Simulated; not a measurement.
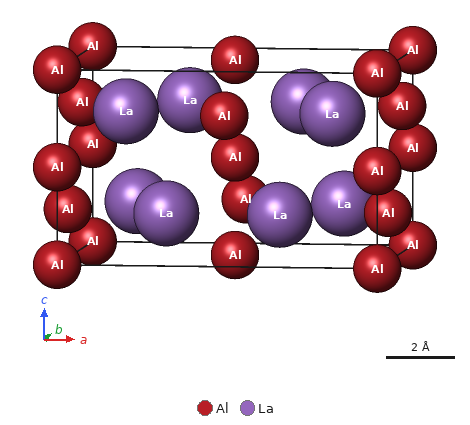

**Figure 1.** The structure (spheres-only view of the cell 2 times as large as that of the calculation, set on its symmetry axes, seen at an oblique angle). An atom can appear more than once, as a periodic image.

**Single-point calculation, with input and output: LaAl**

System: LaAl (Cmcm, 8 atoms in the cell).
Method: DFT PBE, scalar-relativistic, plane waves, PAW, no spin polarisation.

The structure derives from a Materials Project entry. Figures and captions count atoms from 1; the log counts them from 0 in places.

### The program's output
```
Engine: dft, x86_64-unknown-linux-gnu
Pseudopotentials: kind: paw
Pseudopotential: Al, paw, valence charge 3, recommended cutoff 420 eV (normal), Al.paw
Pseudopotential: La, paw, valence charge 11, recommended cutoff 420 eV (normal), La.paw
Functional definition: PBE
  parameter kappa = 0.804
  parameter beta = 0.06672455060314922
  exchange = pbe_x(kappa = kappa, mu = beta*pi^2/3)
  correlation = pbe_c(beta = beta)
Crystal: 8 atoms, lattice volume = 214.085 Å³
Basis set: ecut = 420 eV, 4209 PW (Γ), exchange–correlation on 90×90×80 points (8 copies of the dense FFT grid, shifted against one another)
Bands: 36, of which v1, the nominal top of the filled ones, is band 28 counted from 1 (27 counted from 0)
Symmetry: 8 space group operations
Space group: Cmcm (ITA 63), of the structure as read, at distance tolerance 6.0e-5 Å
k-points: 21 of 64
Non-local potential: Al, projectors of the file, l = 0: 2, l = 1: 2, l = 2: 1
Non-local potential: La, projectors of the file, l = 0: 3, l = 1: 2, l = 2: 2, l = 3: 3
PAW form: soft (Blöchl's): semilocal exchange-correlation on the pseudo side does not see the compensation charge
PAW one-centre angular grid: Al, 110 points (default); XC on 64 Gauss nodes
PAW one-centre angular grid: La, 590 points (default); XC on 64 Gauss nodes
Initial density: superposition of atomic densities (neutral atoms: chi_scale 0, normalization atom), corrected by the library's trained network
Initial wavefunctions: pseudopotential atomic-orbital guess
Functional: x = pbe(κ = 0.804, μ = 0.2195149727645171), c = pbe(β = 0.06672455060314922)
SCF iter   1: F=—  HF=-27153.715750 eV  |F-HF|=—  |Δ(HF+E_count)|=         —  Δρ=2.78e-3  dr2=2.78e-2  ethr=1.77e-3  ⟨swp⟩=6.0  Hψ=3745  notcnv=0
preconditioner: auto → Kerker (q_TF=auto, 2.182 Å⁻¹)  [metal: Δε(μ)=0.052 eV  Ē_g=10.353 eV  σ=0.100 eV  W_gap=0.29  n_scr=36 (ndim 8)  ℏωp=17.6 eV  f_vac=0.000  D(μ)=3.44/eV (n_scr^D=18)]
SCF iter   2: F=—  HF=-27153.708738 eV  |F-HF|=—  |Δ(HF+E_count)|=   7.01e-3  Δρ=1.59e-3  dr2=8.77e-3  ethr=4.97e-5  ⟨swp⟩=2.2  Hψ=1554  notcnv=0  defer=33
SCF iter   3: F=—  HF=-27153.707934 eV  |F-HF|=—  |Δ(HF+E_count)|=   8.04e-4  Δρ=2.61e-4  dr2=1.37e-4  ethr=1.57e-5  ⟨swp⟩=2.0  Hψ=1078  notcnv=0  defer=33
SCF iter   4: F=—  HF=-27153.707937 eV  |F-HF|=—  |Δ(HF+E_count)|=   3.37e-6  Δρ=6.38e-5  dr2=9.87e-6  ethr=2.45e-7  ⟨swp⟩=2.4  Hψ=1289  notcnv=0  defer=33
SCF iter   5: F=—  HF=-27153.707965 eV  |F-HF|=—  |Δ(HF+E_count)|=   2.71e-5  Δρ=1.50e-5  dr2=7.45e-7  ethr=1.76e-8  ⟨swp⟩=2.1  Hψ=970  notcnv=0  defer=33
SCF iter   6: F=-27153.707965 eV  HF=-27153.707965 eV  |F-HF|=9.09e-11  |Δ(HF+E_count)|=   6.01e-8  Δρ=2.70e-6  dr2=1.67e-8  ethr=1.79e-10  ⟨swp⟩=13.3  Hψ=4000  notcnv=0
SCF 1 converged in 6 iterations: F = -27153.707965 eV  dr2 = 1.67e-8
  greatest PAW one-centre occupation: 0.972 electrons in one spin orbital (limit 2), on the La atom at site 7 (counted from 0), in its partial waves of l = 0
SCF converged after 6 iterations
Free energy (F): -27153.707965 eV
Harris-Foulkes:  -27153.707965 eV  (|F-HF|=9.09e-11)
Internal energy: -27153.690509 eV  (E = F + TS)
E sigma→0 (E₀):  -27153.699237 eV
Entropy (-TS):   -0.017455 eV (-2.182 meV/atom)
Fermi energy:    9.906728 eV
--- Per-component energies (eV) ---
  E_band       = -160.902849
  E_kinetic    = 857.763067
  E_local      = -1506.766786  (includes V_loc(G=0)·N_el)
  E_nonlocal   = 422.471575
  E_hartree    = 518.744650
  E_xc         = -714.766414
  E_vxc        = -704.161813  (∫ρ·V_xc dr)
  E_paw        = -23534.396023  (= ΣΔE_a)
  E_vpaw       = -267.697356  (= ΣTr[D̂ρ^β])
  E_aug_tail   = -0.000009  (compensation charges beyond the density's cutoff)
  E_ewald      = -3196.740567
  E_smearing   = -0.017455  (= −TS)
  E_closure    = 0.000000  (closes the sum)
  Σ components = -27153.707965   (vs F -27153.707965, Δ=0.00e0)
--- Forces (eV/Å), atoms counted from 1 ---
  atom   1  Al     0.00000000    -0.09194816    -0.00000000
  atom   2  Al    -0.00000000     0.09194816     0.00000000
  atom   3  Al     0.00000000    -0.00000000    -0.00000000
  atom   4  Al    -0.00000000     0.00000000     0.00000000
  atom   5  La    -0.00829866     0.03786014    -0.00000000
  atom   6  La     0.00829866    -0.03786014     0.00000000
  atom   7  La     0.00829866     0.03786014     0.00000000
  atom   8  La    -0.00829866    -0.03786014    -0.00000000
  max |Σ_I F_I| component: 2.08e-17 eV/Å
--- Stress (GPa, compression-positive) ---
       -0.418449      -0.000000       0.000000
       -0.000000      -0.951710       0.000000
        0.000000       0.000000       0.042906
  P = ⅓ Tr σ = -0.4424 GPa (-4.424 kbar)
--- Band table (eV; the first three rows and the last of 21) ---
  k-point 0: bands = ["-22.9388", "-22.7706", "-22.7389", "-22.6603", "-7.2403", "-7.1652", "-7.0247", "-6.8229", "-6.6518", "-6.5426", "-6.4991", "-6.2342", "-6.2020", "-6.1979", "-6.1283", "-6.0552", "2.5616", "4.7379", "5.6364", "7.3262", "7.6250", "8.1142", "8.3409", "8.4800", "8.5531", "8.8930", "8.9746", "9.3262", "9.4284", "10.7774", "10.9998", "11.0640", "11.2922", "11.3020", "11.3121", "11.3176"]
  k-point 1: bands = ["-22.9101", "-22.7688", "-22.7545", "-22.6765", "-7.2306", "-7.1668", "-6.9693", "-6.8903", "-6.7701", "-6.4771", "-6.4723", "-6.2797", "-6.2097", "-6.1854", "-6.0977", "-6.0173", "2.8716", "4.4674", "5.8012", "6.1795", "7.7256", "8.2593", "8.5614", "8.6070", "8.7681", "9.3069", "9.6110", "9.6524", "9.8848", "10.4629", "10.7191", "10.8974", "10.9875", "11.0610", "11.2053", "11.3209"]
  k-point 2: bands = ["-22.8401", "-22.8401", "-22.7155", "-22.7155", "-7.1911", "-7.1911", "-6.9796", "-6.9796", "-6.5811", "-6.5811", "-6.3721", "-6.3721", "-6.3046", "-6.3046", "-5.9550", "-5.9550", "3.6546", "3.6546", "5.8471", "5.8471", "8.0186", "8.0186", "8.6424", "8.6424", "9.4462", "9.4462", "9.5189", "9.5189", "10.4519", "10.4519", "10.5700", "10.5700", "10.9196", "10.9196", "11.3593", "11.3593"]
  k-point 20: bands = ["-22.8197", "-22.8197", "-22.7361", "-22.7361", "-7.2893", "-7.2893", "-6.8989", "-6.8989", "-6.7178", "-6.7178", "-6.2443", "-6.2443", "-6.1882", "-6.1882", "-6.0496", "-6.0496", "3.8762", "3.8762", "6.7285", "6.7285", "7.4075", "7.4075", "8.2629", "8.2629", "9.5129", "9.5129", "9.7339", "9.7339", "10.0709", "10.0709", "10.5038", "10.5038", "10.5323", "10.5323", "10.9067", "10.9067"]
```

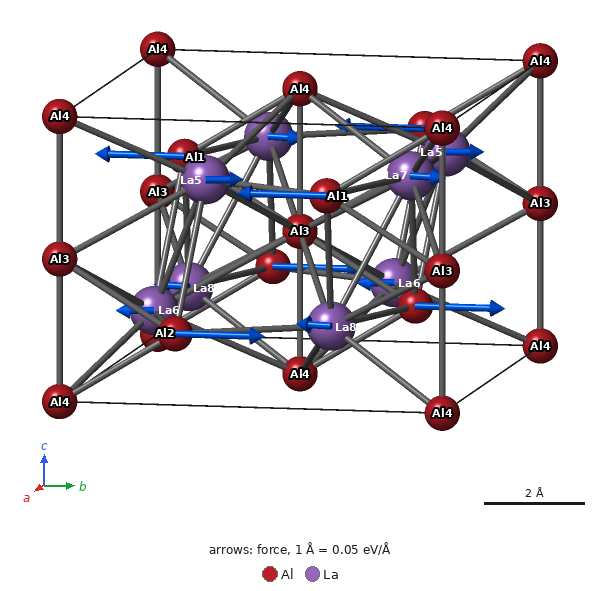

**Figure 2.** Forces on the atoms as blue arrows (ball-and-stick view of the cell 2 times as large as that of the calculation, set on its symmetry axes, seen slightly off an axis; atoms are numbered from 1 in the order of the input). The largest act on Al1, Al2 (0.09 eV/Å); all 4 La atoms (0.04 eV/Å). The geometry is not a stationary point of this energy.

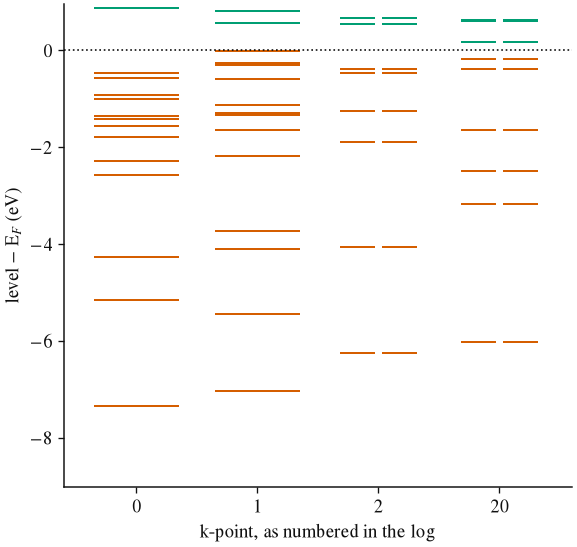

**Figure 3.** Kohn–Sham levels near the Fermi level (dotted) at the few k-points that the log prints; levels within 0.02 eV of each other stand side by side. The system is metallic on the full mesh.

The run was set up as follows.

### Input
```yaml
crystal:
  lattice:
    - [4.75145416, -3.91025706, 0.0]
    - [4.75145416, 3.91025706, 0.0]
    - [0.0, 0.0, 5.76135591]
  atoms:
    - { symbol: Al, position: [0.30168475, 0.69831525, 0.75] }
    - { symbol: Al, position: [0.69831525, 0.30168475, 0.25] }
    - { symbol: Al, position: [0.0, 0.0, 0.5] }
    - { symbol: Al, position: [0.0, 0.0, 0.0] }
    - { symbol: La, position: [0.48689909, 0.15832602, 0.75] }
    - { symbol: La, position: [0.51310091, 0.84167398, 0.25] }
    - { symbol: La, position: [0.84167398, 0.51310091, 0.75] }
    - { symbol: La, position: [0.15832602, 0.48689909, 0.25] }
basis:
  ecutwfc: 420
kpoints:
  mp_grid: { grid: [4, 4, 4] }
hamiltonian:
  xc: pbe
scf:
  occupations: { method: gaussian, width: 0.1 }
output:
  forces: true
  stress: true
  eigenvalues: true
```

Command:
```bash
dft run input.yaml --threads 8 --pin off --max-ram 14336MiB --backend cpu --events-out ev --progress --plain --runs-dir out
```

### Summary

```json
{"quantity": "outcome", "value": "converged"}
{"quantity": "space group (tolerance 0.01 Å)", "value": "Cmcm (63)"}
{"quantity": "electrons treated", "value": "56"}
{"quantity": "free energy", "value": "−27153.7080 eV"}
{"quantity": "Fermi energy", "value": "9.907 eV"}
{"quantity": "gap on the k-point mesh", "value": "none (metallic)"}
{"quantity": "pressure", "value": "−0.44 GPa"}
{"quantity": "largest force (length of the vector)", "value": "0.092 eV/Å"}
{"quantity": "hardware", "value": "8 threads of Intel Xeon @ 2.50GHz (Skylake/Cascade Lake), 32 GiB of memory available, shared host"}
{"quantity": "wall time", "value": "2.2 s (CPU time 15 s)"}
{"quantity": "peak memory", "value": "0.94 GiB"}
```
